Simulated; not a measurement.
# P_F in LiF (Fm-3m), charge 0, part 2 of 2

One charge state (0) of a substitutional impurity in LiF (Fm-3m), run in a cell of 54 host atoms with 1 F taken out and 1 P put in.

Plane-wave PAW DFT, PBEsol; relaxation and single points of a defect supercell.

So far: Set-up; Relaxation, PBEsol.

## (2) Relaxation, PBEsol (continued)

Level of this step: plane-wave PAW DFT, PBEsol; relaxation of all atoms of a defect supercell; PAW set soft_1.

Step by step:

```
step  energy less that of the first step (eV)  largest force component (eV/Å)
   1                                   0.0000                          3.4484
   2                                  -1.4570                          2.0169
   3                                  -2.3782                          0.1936
   4                                  -2.3209                          0.3779
   5                                  -2.4034                          0.0578
   6                                  -2.4076                          0.0634
   7                                  -2.4122                          0.0141
```

Relaxation step 4 was tried and not accepted.

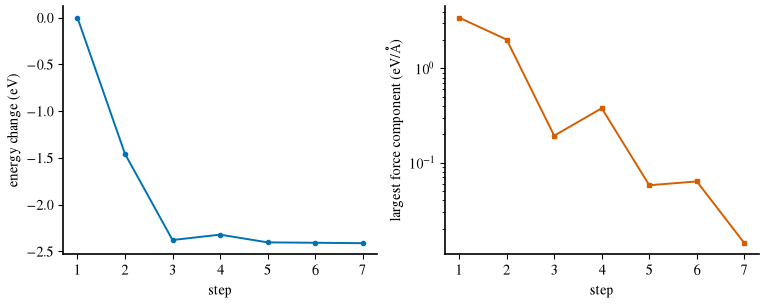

Energy and largest force along the relaxation.

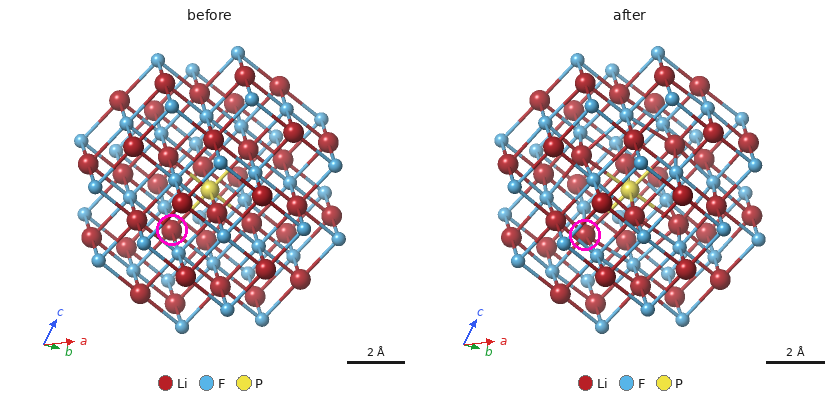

Before and after: the atoms that start within 5 Å of the centre. Li33, which moves most, is ringed if it is among them.

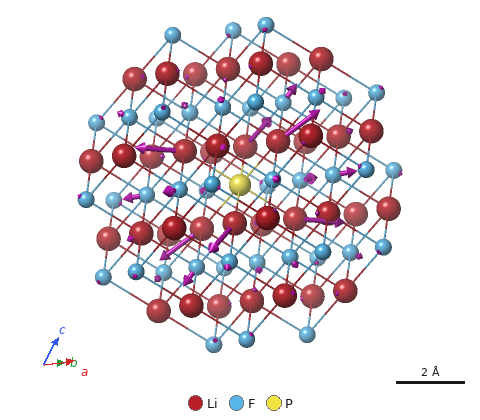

Displacements in the relaxation from the typed sites near the centre, exaggerated, the mean shift taken out; the longest in the cell stands for 0.28 Å.

The atoms that moved most (Å, from the sites as typed, ahead of the random displacement, the mean shift of all atoms taken out):

```
atom      dx      dy      dz  length
Li33  -0.085  -0.253  -0.091   0.282
Li29  -0.085  -0.090  -0.253   0.281
Li51   0.084   0.091   0.252   0.281
Li47   0.084   0.252   0.089   0.280
Li35   0.253   0.084   0.086   0.280
Li45  -0.252  -0.082  -0.085   0.278
 F10  -0.014  -0.082  -0.082   0.116
 F46   0.013   0.081   0.081   0.115
```

The largest force component ends at 0.0141 eV/Å, within the tolerance of 0.02 eV/Å. The energy fell by 2.41 eV, counted from the randomly displaced start.

Neighbours of P28 at the end:

```
atom  distance (Å)
Li35         2.259
Li33         2.259
Li51         2.259
Li29         2.259
Li45         2.259
Li47         2.259
 F32         2.880
 F24         2.881
 F12         2.883
 F16         2.883
 F44         2.884
 F40         2.885
```

## (3) Single point

Defect states can disperse in a cell of this size, so the energy is taken again at a 2×2×2 shifted mesh, on the relaxed structure. This run also reports how far each state near the gap is spread.

The sampling is now a 2×2×2 shifted mesh.

q0.point/input.yaml

```yaml
crystal:
  checkpoint: "../q0.relax_smeared.run"
  host: checkpoint
basis:
  ecutwfc: 420
  xc_grid: 2
hamiltonian:
  xc: pbesol
  pseudopotentials: { kind: paw, paw: { folder: soft_1 }, xc_functional: pbe }
kpoints:
  mp_grid: { grid: [2, 2, 2], shift: [0.5, 0.5, 0.5] }
scf:
  occupations: { method: fermi_dirac, width: 0.01 }
  max_iter: 100
output:
  forces: true
  eigenvalues: true
  charged_corrections:
    epsilon: 2.09
    static_epsilon: 9.46
    defect_position: [0.5, 0.5, 0.5]
  eigenstates: { localisation: true }
  populations: true
  band_densities: [{ bands: [v1, v1] }, { bands: [c1, c1] }]
  write_density: true
  write_potential: true
  volumetric_format: npy
checkpoint:
  read: "../q0.relax_smeared.run"
  write: "../q0.point.run"
  compress: false
  write_wavefunctions: false
  write_every: 100000
```

On the command line:

```
dft run input.yaml --threads 4 --pin off --max-ram 7536MiB --backend cpu --events-out ev --progress --plain --runs-dir out
```

Numbers of over 12 decimals in the logs are rounded to 6 here.

Output:

```text
[...]
crystal.checkpoint: the structure is that of <dir>, a `relax` run, at its step 7: its result, under pbesol at a charge of 0 e; 54 atoms read, 0 with a starting moment; crystal.structure_sha256 for this input is
[...]
Crystal: 54 atoms, lattice volume = 434.138 Å³
Basis set: ecut = 420 eV, 8441 PW (Γ), exchange–correlation on 120×120×120 points (8 copies of the dense FFT grid, shifted against one another)
Bands: 188, of which v1, the nominal top of the filled ones, is band 134 counted from 1 (133 counted from 0)
Symmetry: 1 space group operations
[...]
k-points: 4 of 8 (time reversal used)
[...]
Stability of the state it starts from, as read at its close in the unpolarized treatment: not read negative (Ritz values of 1 − χ₀K, real part plus size of imaginary part, from 1.0 to 1.1, by its mixing steps under no symmetry)
[...]
iter 1 solved again at ethr=2.17e-4 eV; its pass at ethr=3.10e-3 eV (dr2=5.81e-1 eV) is discarded
[...]
SCF iter  14: F=-27108.015202 eV  HF=-27108.015202 eV  |F-HF|=1.62e-8  |Δ(HF+E_count)|=   2.06e-8  Δρ=2.51e-6  dr2=2.71e-8  ethr=3.73e-11  ⟨swp⟩=19.2  Hψ=6182  notcnv=0
SCF 1 converged in 14 iterations: F = -27108.015202 eV  dr2 = 2.71e-8
[...]
SCF converged after 14 iterations
Free energy (F): -27108.015202 eV
[...]
Internal energy: -27108.000083 eV  (E = F + TS)
E sigma→0 (E₀):  -27108.007643 eV
Entropy (-TS):   -0.015119 eV (-0.280 meV/atom)
Fermi energy:    5.396519 eV
[...]
--- Forces (eV/Å), atoms counted from 1 ---
  atom   1  Li     0.00061087    -0.00019365     0.00253437
  atom   2  F      0.00050610     0.00066899     0.00014461
  [... 9 atoms left out ...]
  atom  12  F     -0.00870705    -0.00002260     0.01252751
  [... 11 atoms left out ...]
  atom  24  F     -0.00026691    -0.00717660     0.00927525
  [... 3 atoms left out ...]
  atom  28  P     -0.00045286     0.00022842     0.00055126
  atom  29  Li     0.02429185     0.02714701    -0.00088246
  [... 2 atoms left out ...]
  atom  32  F     -0.00011433     0.00729417    -0.00687783
  atom  33  Li     0.02458162    -0.00164262     0.02827104
  [... 1 atom left out ...]
  atom  35  Li     0.00106076    -0.02368694    -0.02452190
  [... 9 atoms left out ...]
  atom  45  Li    -0.00279547     0.02231356     0.02426773
  [... 1 atom left out ...]
  atom  47  Li    -0.02338103     0.00100555    -0.02623039
  [... 3 atoms left out ...]
  atom  51  Li    -0.02347931    -0.02830613     0.00338700
  [... 3 atoms left out ...]
  max |Σ_I F_I| component: 3.65e-7 eV/Å
--- Band table (eV) ---
[...]
[... further k-points left out ...]
--- Löwdin populations: 54 sites ---
  site symbol       q [e]
     0     Li      2.2195
     1      F      7.7193
  [... 9 atoms left out ...]
    11      F      7.6995
  [... 11 atoms left out ...]
    23      F      7.6990
  [... 3 atoms left out ...]
    27      P      5.6893
    28     Li      2.2474
  [... 2 atoms left out ...]
    31      F      7.6989
    32     Li      2.2474
  [... 1 atom left out ...]
    34     Li      2.2474
  [... 9 atoms left out ...]
    44     Li      2.2474
  [... 1 atom left out ...]
    46     Li      2.2474
  [... 3 atoms left out ...]
    50     Li      2.2474
  [... 3 atoms left out ...]
  spilling = 0.006056 (of n_electrons = 268.000000)
--- Band densities, each state counted as filled ---
  window                                       electrons  max residual (eV)  cut levels
  bands: [v1, v1]                               2.000000             4.6e-7           0
  bands: [c1, c1]                               2.000000             3.9e-7           0
```

The job ended after 33 s (4 threads of Arm Neoverse V1, shared host; peak memory 1.8 GiB; 2 min of CPU time).

The column dr2 measures how far the density is from self-consistency, as an energy; F and HF (Harris–Foulkes) agree once it is small.

Under PBEsol at a 2×2×2 shifted mesh the largest force component on this structure is 0.03 eV/Å.

States next to the filling edge at the first k-point, on the run's own zero (eigenstates.tsv). The participation number counts the atoms that a state is spread over, of 54; bands count from 0.

```
spin  band  energy (eV)  occupation  participation  largest share on  share
both   127        1.091        2.00           16.8               F16   0.09
both   128        1.129        2.00           17.0               F26   0.11
both   129        1.130        2.00           17.2               F10   0.11
both   130        1.148        2.00           20.9                F2   0.09
both   131        1.149        2.00           20.7                F2   0.09
both   132        5.363        1.93            3.1               P28   0.55
both   133        5.449        0.01            3.0               P28   0.57
both   134        5.451        0.01            3.0               P28   0.57
both   135       10.752        0.00           51.2               F18   0.02
both   136       11.613        0.00           43.0               P28   0.05
both   137       11.774        0.00           45.6              Li27   0.03
```

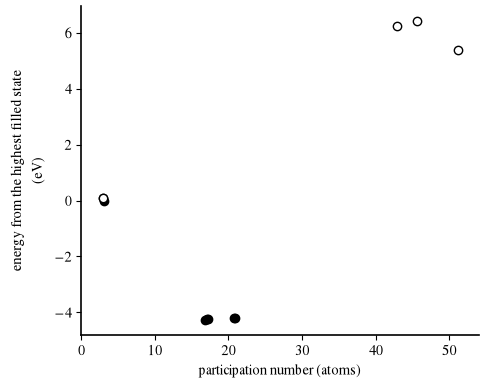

States next to the filling edge at the first k-point: energy against spread. Filled marks are occupied, open marks empty.

Valence electrons by atom (Löwdin), nearest atoms first, with the excess over far atoms of the same element, which can also hold differences between inequivalent host sites (the log counts sites from 0):

```
atom  distance from the centre (Å)  electrons  excess
 P28                          0.00      5.689       -
Li29                          2.26      2.247   0.027
Li35                          2.26      2.247   0.027
Li47                          2.26      2.247   0.027
Li33                          2.26      2.247   0.027
Li45                          2.26      2.247   0.027
Li51                          2.26      2.247   0.027
 F24                          2.88      7.699  -0.020
```

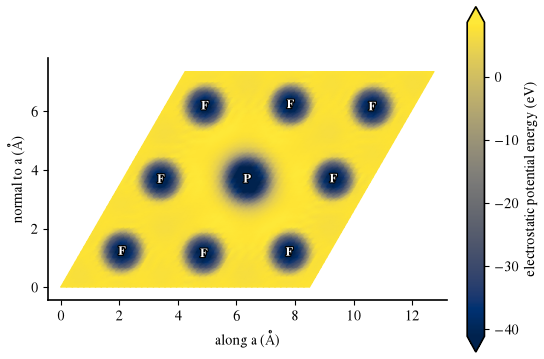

Electrostatic potential energy in the ac plane at fractional y = 0.500, through the centre, with atoms of F and P within 0.45 Å of it. With pseudopotentials it is smooth inside the atoms' cores, unlike the true potential.

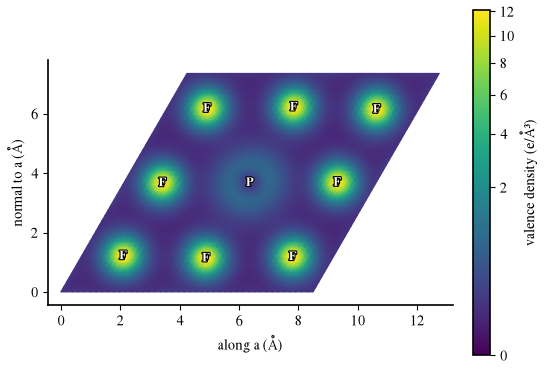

Valence density in the ac plane at fractional y = 0.500, through the centre, with atoms of F and P within 0.45 Å of it. It is the smooth field of the valence electrons, not physical close to the nuclei. The colour scale is stretched toward low values.

From the caveats of place-levels on the PBEsol run of this state at a 2×2×2 shifted mesh, each cut to its opening words:

- charge 0: its alignment with the host at atomic sites is doubtful: the cell is too small to show whether the defect's potential has decayed: take a larger one

## (4) Outcome

```yaml
charge: 0
total_moment: none, the run has no spin polarisation
energy_over_the_lowest_state_of_this_charge_uncorrected: 0.66 eV
energy_gained_in_the_first_finished_relaxation_of_this_state_as_set_up: 2.41 eV, from the randomly displaced start
largest_displacement_from_the_ideal_sites: 0.28 Å
neighbours_of_p28: Li 2.26, Li 2.26, Li 2.26, Li 2.26, Li 2.26, Li 2.26 Å
move_of_p28_off_its_site: 0.00 Å
states_at_the_filling_edge: filled in part
```

In words: At charge 0 the cell relaxes by 2.41 eV from its start (a figure that depends in part on that start) in its first finished relaxation; after the last one (PBEsol) atoms stand up to 0.28 Å from the ideal sites. place-levels (PBEsol) holds charge 0 at 2 μB (lowest) and 0 μB (0.66 eV over the lowest), and puts (+1/0) at 3.94 eV and (0/−1) at 5.39 eV above the valence top, with a gap of 9.06 eV. Another run of this charge, with another spin or start, lies 0.66 eV lower under PBEsol at a 2×2×2 shifted mesh, so this is not the ground state. The energy fell by 2.412 eV from the randomly displaced start; against the sites as typed, Li33 ends farthest off, by 0.28 Å, once the mean shift is taken out. Under PBEsol at a 2×2×2 shifted mesh, some levels at the filling edge are filled in part, under a smearing of 0.01 eV. Fixed occupations did not converge here, and a width of 0.01 eV did. Keep in mind: the images are only 8.5 Å apart; PBEsol makes the gap too small and tends to spread out bound carriers.

[Logs are printed without paths, hosts, clocks, repeated set-up lines and the standing remarks that a program may print on its own settings, such as how far it seeks lower states.]

[Hosts, paths, dates, database ids (printed as entryN), source tags and the programs' standing remarks are cut or masked in the printed files.]

[A defect's name tells the site on which it was built; relaxed atoms can leave that site.]

[For some hosts the program warned that the k-mesh of the response run may be too coarse for force constants and the static dielectric constant; such warnings are not shown here.]
